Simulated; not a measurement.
**Sb_P in BP (F-43m): charge-transition levels and formation energies**

Aim: at which Fermi levels does Sb_P in BP (F-43m) change its charge? The model is a cell of 54 host atoms with 1 P taken out and 1 Sb put in.

Program: an electronic-structure code. Level of theory: place-levels on r2SCAN runs: charge-transition levels and formation energies with image-charge correction and potential alignment at the atomic sites; PAW set soft_1. Results are calculated unless marked as measured.

### 1. Set-up

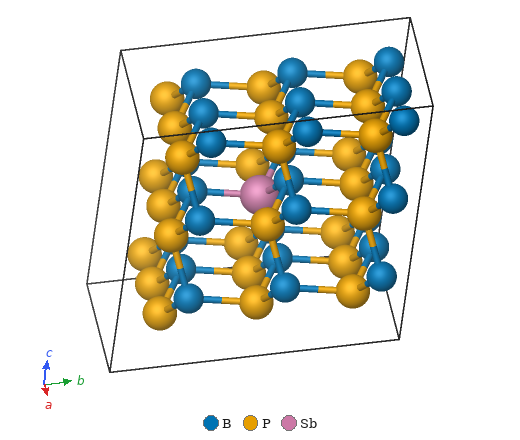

Start, viewed slightly off an axis; boron blue, phosphorus orange, antimony pink.

The cell holds 54 atoms: 27 B, 26 P and 1 Sb. Cell: a = 9.623 Å, b = 9.623 Å, c = 9.623 Å, α = 60.0°, β = 60.0°, γ = 60.0°. It derives from BP (space group F-43m). Nearest the centre at fractional (0.250, 0.583, 0.583): Sb10 at 0.00 Å, B35 at 1.96 Å, B29 at 1.96 Å, B17 at 1.96 Å, B33 at 1.96 Å, P28 at 3.21 Å, P14 at 3.21 Å, P6 at 3.21 Å.

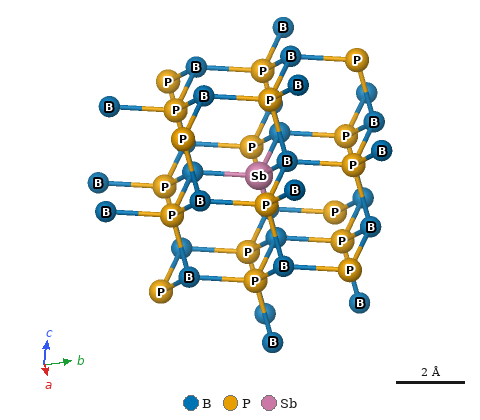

The atoms within 5 Å of the centre.

Coordinates:

```xyz
54
Lattice="0.0000 6.8046 6.8046 6.8046 0.0000 6.8046 6.8046 6.8046 0.0000" Properties=species:S:1:pos:R:3 pbc="T T T"
B     0.0000    0.0000    0.0000
P     3.4023    3.4023    3.4023
B     2.2682    2.2682    0.0000
P     5.6705    5.6705    3.4023
B     4.5364    4.5364    0.0000
P     7.9386    7.9386    3.4023
B     2.2682    0.0000    2.2682
P     5.6705    3.4023    5.6705
B     4.5364    2.2682    2.2682
Sb    7.9386    5.6705    5.6705
B     6.8046    4.5364    2.2682
P    10.2068    7.9386    5.6705
B     4.5364    0.0000    4.5364
P     7.9386    3.4023    7.9386
B     6.8046    2.2682    4.5364
P    10.2068    5.6705    7.9386
B     9.0727    4.5364    4.5364
P    12.4750    7.9386    7.9386
B     0.0000    2.2682    2.2682
P     3.4023    5.6705    5.6705
B     2.2682    4.5364    2.2682
P     5.6705    7.9386    5.6705
B     4.5364    6.8046    2.2682
P     7.9386   10.2068    5.6705
B     2.2682    2.2682    4.5364
P     5.6705    5.6705    7.9386
B     4.5364    4.5364    4.5364
P     7.9386    7.9386    7.9386
B     6.8046    6.8046    4.5364
P    10.2068   10.2068    7.9386
B     4.5364    2.2682    6.8046
P     7.9386    5.6705   10.2068
B     6.8046    4.5364    6.8046
P    10.2068    7.9386   10.2068
B     9.0727    6.8046    6.8046
P    12.4750   10.2068   10.2068
B     0.0000    4.5364    4.5364
P     3.4023    7.9386    7.9386
B     2.2682    6.8046    4.5364
P     5.6705   10.2068    7.9386
B     4.5364    9.0727    4.5364
P     7.9386   12.4750    7.9386
B     2.2682    4.5364    6.8046
P     5.6705    7.9386   10.2068
B     4.5364    6.8046    6.8046
P     7.9386   10.2068   10.2068
B     6.8046    9.0727    6.8046
P    10.2068   12.4750   10.2068
B     4.5364    4.5364    9.0727
P     7.9386    7.9386   12.4750
B     6.8046    6.8046    9.0727
P    10.2068   10.2068   12.4750
B     9.0727    9.0727    9.0727
P    12.4750   12.4750   12.4750
```

The host's dielectric constants go in as inputs: 9.31 for the electrons alone, 9.42 with the ions, computed on the host (DFPT, PBEsol, on the r2SCAN cell), and a cell off the functional's own equilibrium shifts the ionic part.

The cell's shortest repeat is 9.6 Å.

### 2. The runs of each charge state

Levels follow from differences of total energies between charge states, each relaxed by itself.

Each atom starts 0.05 Å or so off its site in a random direction: a symmetric start keeps its symmetry, and would miss off-centre moves and Jahn–Teller distortions. Forces are taken on a 2×2×2 shifted mesh. The cell holds 1 electron more than the neutral one, with a uniform background that keeps it neutral on the whole. The electron count is odd, so at least one spin is unpaired; this run locks the moment at 1 μB.

The sampling was tested on the host first: at the k-points planned (1x1x1 shifted 0.25 0.25 0.25) its energy lies 0.152 eV an atom from the dense-mesh value, so the final energies take a denser sampling.

One state's input; the others differ in charge, spin, start and seed, and in occupations where the table says so.

qm1_M1.relax/input.yaml

```yaml
crystal:
  lattice:
    - [0.0, 2.26818541, 2.26818541]
    - [2.26818541, 0.0, 2.26818541]
    - [2.26818541, 2.26818541, 0.0]
  atoms:
    - { symbol: B, position: [0.0, 0.0, 0.0] }
    - { symbol: P, position: [0.75, 0.75, 0.75] }
  supercell: [3, 3, 3]
  defects: [{ substitution: { at: 9, symbol: Sb } }]
total_charge: -1
basis:
  ecutwfc: 500
  xc_grid: 2
hamiltonian:
  xc: r2scan
  pseudopotentials: { kind: paw, paw: { folder: soft_1 } }
kpoints:
  mp_grid: { grid: [2, 2, 2], shift: [0.5, 0.5, 0.5] }
magnetization:
  spin_polarized: true
  initial_magnetization: 1
  spin_locking: { lock_magnetization: hard }
scf:
  occupations: { method: fixed }
  max_iter: 80
output:
  forces: true
  charged_corrections: { epsilon: 9.31, static_epsilon: 9.42 }
relax:
  f_tol: 0.02
  max_steps: 80
  random_displacement: { amplitude: 0.05, seed: 7622 }
checkpoint:
  write: "../qm1_M1.relax.run"
  compress: false
  write_wavefunctions: true
  write_every: 100000
```

Run with:

```console
$ dft run input.yaml --threads 4 --pin off --max-ram 7536MiB --backend cpu --events-out ev --progress --plain --runs-dir out
```

The run of this state that the levels use, under r2SCAN:

qm1_M1.point/input.yaml

```yaml
crystal:
  checkpoint: "../qm1_M1.relax.run"
  host: checkpoint
total_charge: -1
basis:
  ecutwfc: 500
  xc_grid: 2
hamiltonian:
  xc: r2scan
  pseudopotentials: { kind: paw, paw: { folder: soft_1 } }
kpoints:
  mp_grid: { grid: [2, 2, 2], shift: [0.5, 0.5, 0.5] }
magnetization:
  spin_polarized: true
  initial_magnetization: 1
  spin_locking: { lock_magnetization: hard }
scf:
  occupations: { method: fixed }
  max_iter: 80
output:
  forces: true
  eigenvalues: true
  charged_corrections:
    epsilon: 9.31
    static_epsilon: 9.42
    defect_position: [0.25, 0.583333, 0.583333]
  eigenstates: { localisation: true }
  populations: true
  efg: {}
  band_densities: [{ bands: [v1, v1] }, { bands: [c1, c1] }]
  write_density: true
  write_potential: true
  volumetric_format: npy
  elf: true
checkpoint:
  read: "../qm1_M1.relax.run"
  write: "../qm1_M1.point.run"
  compress: false
  write_wavefunctions: false
  write_every: 100000
```

Relaxations under r2SCAN at a 2×2×2 shifted mesh; times on 4 threads of Arm Neoverse V1, shared host:

```csv
charge,moment (μB),occupations,outcome,steps,largest displacement against the far atoms (Å),time
−1,1,fixed,converged,5,0.18,6.3 min
0,0,fixed,converged,4,0.18,2.3 min
+1,1,fixed,converged,6,0.19,7.3 min
```

Single points under r2SCAN at a 2×2×2 shifted mesh; times on 4 threads of Arm Neoverse V1, shared host:

```csv
charge,moment (μB),occupations,outcome,time
−1,1,fixed,converged,70 s
0,0,fixed,converged,33 s
+1,1,fixed,converged,64 s
```

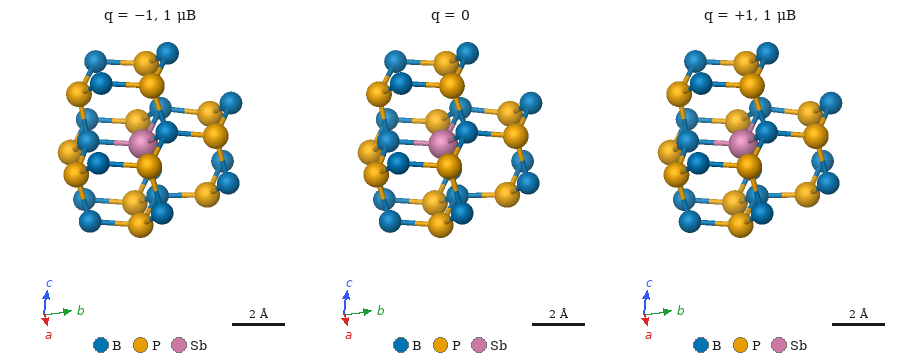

The structures near the centre after relaxation with r2SCAN, by charge.

Distances (Å) from Sb10 to the nearest atoms after relaxation with r2SCAN:

```csv
charge,moment (μB),1.,2.,3.,4.,5.,6.
−1,1,B 2.15,B 2.15,B 2.15,B 2.15,P 3.23,P 3.23
0,0,B 2.14,B 2.14,B 2.14,B 2.14,P 3.23,P 3.23
+1,1,B 2.14,B 2.15,B 2.15,B 2.16,P 3.23,P 3.23
```

### 3. place-levels, r2SCAN

A charged cell interacts with its images and the background, and its potential has another zero than the host's. place-levels removes the first by a point-charge model, screened by the static dielectric constant since the ions have relaxed around the charge, and the second by comparing potentials at atoms far from the defect.

The host is a run of the defect-free crystal in the same cutoffs, grids and k-points, so that basis and sampling errors cancel in part in the differences. The host is run in a cell of 2 atoms on a matching mesh. Its band edges are searched through the zone by a band path, so the gap is smaller than, or equal to, that on the mesh. Chemical potentials are energies per atom of P (black phosphorus) and Sb (A7 rhombohedral), run with the same functional and cutoff.

levels.point.yaml

```yaml
host:
  run: host.point.run
states: [qm1_M1.point.run, q0.point.run, qp1_M1.point.run]
geometry_from:
  qm1_M1.point.run: qm1_M1.relax.run
  q0.point.run: q0.relax.run
  qp1_M1.point.run: qp1_M1.relax.run
  host.point.run: host.relax.run
chemical_potentials:
  P:
    energy: -759.166194
    dataset: "<sha256 of the dataset>"
  Sb:
    energy: -6499.197686
    dataset: <sha256 of the dataset>
epsilon: 9.31
static_epsilon: 9.42
vertical:
  - { from: qm1_M1.point.run, to: qm1_M1.point_neutral.run }
  - { from: qp1_M1.point.run, to: qp1_M1.point_neutral.run }
```

Run with:

```console
$ dft place-levels levels.point.yaml -- --threads 4 --pin off --max-ram 7536MiB
```

Numbers of over 12 decimals in the logs are rounded to 6 here.

Log:

```text
[... repeated set-up lines and file paths are left out, and long positions are rounded to six places ...]
(+1/0) 0.039 eV beneath the valence edge (-0.500 eV without the band-filling correction), in the valence band
(0/-1) 1.440 eV above the valence edge (+1.830 eV without the band-filling correction), in the conduction band
formation energy of charge +1: +2.856 eV with the Fermi level at the valence edge
formation energy of charge 0: +2.817 eV with the Fermi level at the valence edge
formation energy of charge -1: +4.256 eV with the Fermi level at the valence edge
vertical -1 to 0: no energy, since no alignment is typed
  the change from vertical[0].from (qm1_M1.point.run) to vertical[0].to (qm1_M1.point_neutral.run): by its potential at epsilon 9.31 it stands at 0.782 0.124 0.114, with an rms radius of about 6.0 Å (3.4 3.4 3.5 Å across the planes of the cell's vectors); [...]
vertical +1 to 0: no energy, since no alignment is typed
  the change from vertical[1].from (qp1_M1.point.run) to vertical[1].to (qp1_M1.point_neutral.run): by its potential at epsilon 9.31 it stands at 0.320 0.654 0.655, with an rms radius of about 4.2 Å (2.3 2.6 2.3 Å across the planes of the cell's vectors); [...]
  edges by r2scan, gap 1.407 eV; the host is sampled to repeats of 19.25 Å
  the defect's cells are sampled to repeats of 19.25 Å, like sampling
  charge +1: -30496.5352 eV with its correction of +0.474 eV, at epsilon 9.42, aligned at sites: +0.2164 eV, mean over 19 atomic sites at or beyond 4.81 Å from the defect at [0.2500, 0.5833, 0.5833], with +0.000000 for the charge's moments and without [...]
  charge 0: +0.000 eV for its dipole among its images, +0.000 omitted
  charge -1: -30476.7461 eV with its correction of -0.168 eV, at epsilon 9.42, aligned at sites: +0.4260 eV, mean over 19 atomic sites at or beyond 4.81 Å from the defect at [0.2500, 0.5833, 0.5833], with +0.000000 for the charge's moments and without [...]
  of states[2] (qp1_M1.point.run): it parts from the run at its places by a charge that spreads by about 2.6 Å along one vector (1.4 Å or more is wide), by its potential at epsilon 9.31, taken for that of held ions (one typed too small widens it), where the [...]
  of states[1] (q0.point.run): its alignment with the host at atomic sites is doubtful: the mean over the far sites moves by +0.1721 eV from their farther parts to their nearer, more than 0.05 eV. [...]
  of states[0] (qm1_M1.point.run): it parts from the run at its places by a charge that spreads by about 3.5 Å along one vector (1.4 Å or more is wide), by its potential at epsilon 9.31, taken for that of held ions (one typed too small widens it), where the [...]
  of vertical[0].from (qm1_M1.point.run): stability_check_not_made; [...]
  of vertical[1].from (qp1_M1.point.run): band_overlap_at_count; stability_check_not_made; of the run under geometry_from: band_overlap_at_count; [...]
```

The job ended after 0.34 s (4 threads of Arm Neoverse V1, shared host).

Levels between the charges placed, in eV above the valence top:

```csv
,gap (eV),(+1/0),(0/−1)
r2SCAN,1.41,-0.04,1.44
```

Corrections by state:

```csv
charge,moment (μB),image terms and alignment (eV),band filling (eV),ε used,"over the lowest of its charge, as the program ranks them, band filling apart (eV)"
+1,1.0,0.474,-0.461,9.42,0.000
0,0.0,0.000,-,-,0.000
−1,1.0,-0.168,-0.390,9.42,0.000
```

The charged structures listed were also run neutral, and place-levels reads from each pair, by the potential or the spins, how wide the charge is by which they differ; that can be the carrier of either run.

```csv
charge,rms radius (Å),spread where it is widest against the cell (Å),wide from (Å),reading
+1,4.2,2.59,1.36,wide
−1,6.0,3.46,1.36,wide
```

The neutral runs of these pairs need not share the spin of the lowest neutral state, and very wide values only mean spread over the cell.

From the program's caveats on the states, each cut to its opening words:

- charge +1 (1 μB): it parts from the run at its places by a charge that spreads by about 2.6 Å along one vector (1.4 Å or more is wide), by its potential at epsilon 9.31, taken [...]
- charge +1 (1 μB): a band-filling correction moves a carrier to the host's band edge, which changes its energy by -0.461 eV
- charge +1 (1 μB): its alignment with the host at atomic sites is doubtful: the mean over the far sites moves by +0.1221 eV from their farther parts to their nearer, more than [...]
- charge +1 (1 μB): filled levels lie above empty ones at the fixed electron count
- charge +1 (1 μB), −1 (1 μB): flagged: stability check not made
- charge 0: its alignment with the host at atomic sites is doubtful: the mean over the far sites moves by +0.1721 eV from their farther parts to their nearer, more than [...]
- charge −1 (1 μB): it parts from the run at its places by a charge that spreads by about 3.5 Å along one vector (1.4 Å or more is wide), by its potential at epsilon 9.31, taken [...]
- charge −1 (1 μB): a band-filling correction moves a carrier to the host's band edge, which changes its energy by -0.390 eV
- charge −1 (1 μB): its alignment with the host at atomic sites is doubtful: the mean over the far sites moves by +0.1332 eV from their farther parts to their nearer, more than [...]

Formation energies (eV), elemental references (Δμ(P) = 0.00 eV, Δμ(Sb) = 0.00 eV):

```csv
charge,Fermi level at the valence top,at the conduction bottom
+1,2.86,4.26
0,2.82,2.82
−1,4.26,2.85
```

### 4. Outcome

```json
{
 "gap of the host": "1.41 eV (r2SCAN)",
 "level (plus 1/0)": "0.04 eV below the valence top (-0.50 eV above the valence top without the band-filling term)",
 "level (0/minus 1)": "1.44 eV above the valence top, past the conduction bottom (1.83 eV above the valence top without the band-filling term)",
 "lowest of the charges placed, just above the valence top (0.02 eV)": "0",
 "lowest of the charges placed, just below the conduction bottom (0.02 eV)": "0",
 "lowest formation energy at mid-gap of the charges run, elemental references": "2.82 eV"
}
```

**Reading.** Of the charges placed (−1, 0 and +1), 0 is the lowest from 0.02 eV above the valence top to 0.02 eV below the conduction bottom, a gap of 1.41 eV. States placed: +1 at 1 μB; 0 at 0 μB; −1 at 1 μB. Other spin states or structures, where not listed, weren't placed. The program finds carriers beyond a band edge of the host and adds a band-filling term at charge −1 (-0.39 eV) and +1 (-0.46 eV); steps to such a charge show no bound level, and a defect level inside a band would be read the same way. Sb is taken at its element; compounds, which aren't counted here, bound the chemical potentials and would shift these formation energies. The program doubts the alignment of potentials for at least one state, a sign that the cell is small. What this leaves open: r2SCAN makes the gap too small and tends to spread out bound carriers; spin–orbit coupling, which can matter with heavy atoms, is left out.

[Logs are printed without paths, hosts, clocks, repeated set-up lines and the standing remarks that a program may print on its own settings, such as how far it seeks lower states.]

[Hosts, paths, dates, database ids (printed as entryN), source tags and the programs' standing remarks are cut or masked in the printed files.]

[Where a table of states has a column of steps, it counts the stored structures, which are thinned; the runs took as many ionic steps or more.]

[A defect's name tells the site on which it was built; relaxed atoms can leave that site.]

[For some hosts the program warned that the k-mesh of the response run may be too coarse for force constants and the static dielectric constant; such warnings are not shown here.]
